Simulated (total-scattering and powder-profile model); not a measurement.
# Pair distribution function of TiNCl

TiNCl in the orthorhombic space group Pmmn, a = 3.258 Å, b = 3.937 Å and c = 7.803 Å. Total scattering of X-rays by this structure would give the G(r) below, computed and cut at Q = 22 Å⁻¹.

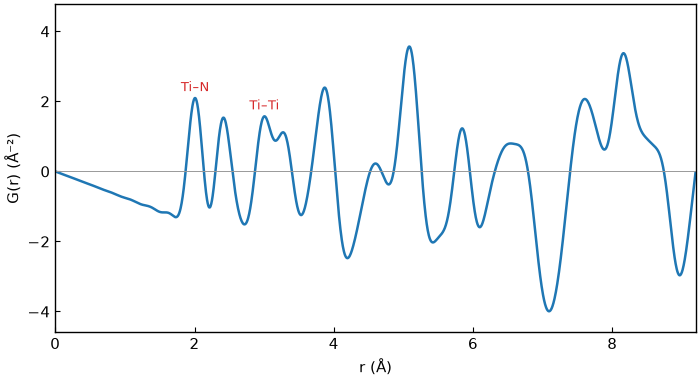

Ti–N pairs make the first peak, at 2.01 Å. In the structure Ti has four N neighbours at 2.01 Å. Next come Ti–Cl pairs at 2.42 Å. With X-rays a pair counts by the product of its electrons: Ti–Ti weighs 10 times as much as N–N. Below the first distance there are no pairs, so G(r) falls along −4πρ₀r, here with ρ₀ = 0.060 atoms/Å³; the ripples on that line and between the peaks come from the cut at Q = 22 Å⁻¹.
